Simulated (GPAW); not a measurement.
# Momentum dependence of losses in CdS

Hawleyite (CdS), space group F4̄3m (No. 216), a = 5.833 Å. GPAW computed the loss function with PBE in the random-phase approximation, with local fields, on 10 × 10 × 10 k-points and with Lorentzian lines of 0.30 eV full width. Each curve belongs to one momentum that the fast electron hands over, and is widened by a Gaussian of 0.8 eV, much as a spectrometer would do.

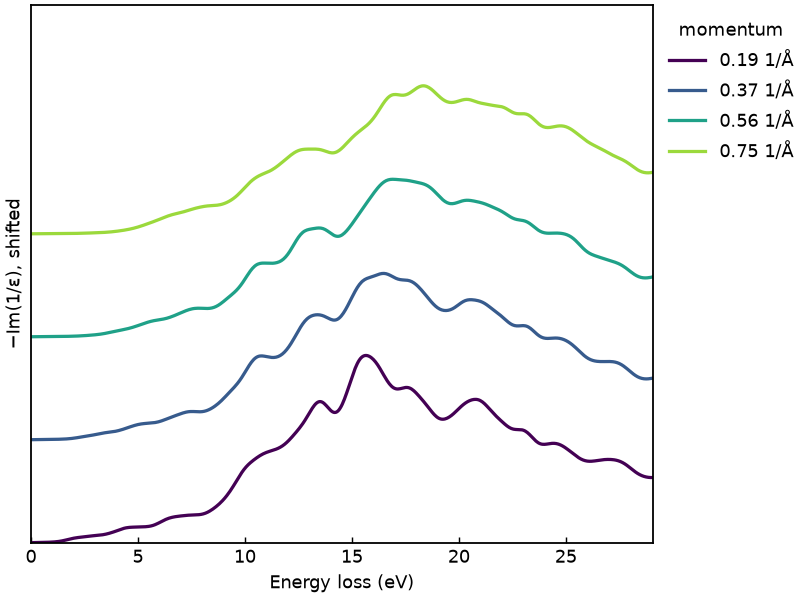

| momentum (1/Å) | highest point (eV) | its height |
| --- | --- | --- |
| 0.19 | 15.7 | 1.32 |
| 0.37 | 16.4 | 1.18 |
| 0.56 | 16.9 | 1.11 |
| 0.75 | 18.4 | 1.05 |

The highest point moves up with momentum, from 15.7 to 18.4 eV. Such a step can come from weight that passes from one maximum to another, rather than from one excitation that shifts. The momentum points along a body diagonal of the cube.

Small ripples in the curves can come from the mesh.

Measured cost of this study's runs, whether or not they are used above (GPAW, PBE, CdS, 2 atoms, cutoff 500 eV), all on 1 thread of Intel Xeon 6975P-C (Granite Rapids), shared host:

| run | k-mesh | local-field cutoff | wall time |
| --- | --- | --- | --- |
| SCF | 7×7×7 | – | 5.4 s |
| states at fixed density | 10×10×10 | – | 39 s |
| loss spectrum | 10×10×10 | 50 eV | 43 s |

Each time is that of one step. Some steps read the files of earlier runs, which need not all be listed here.
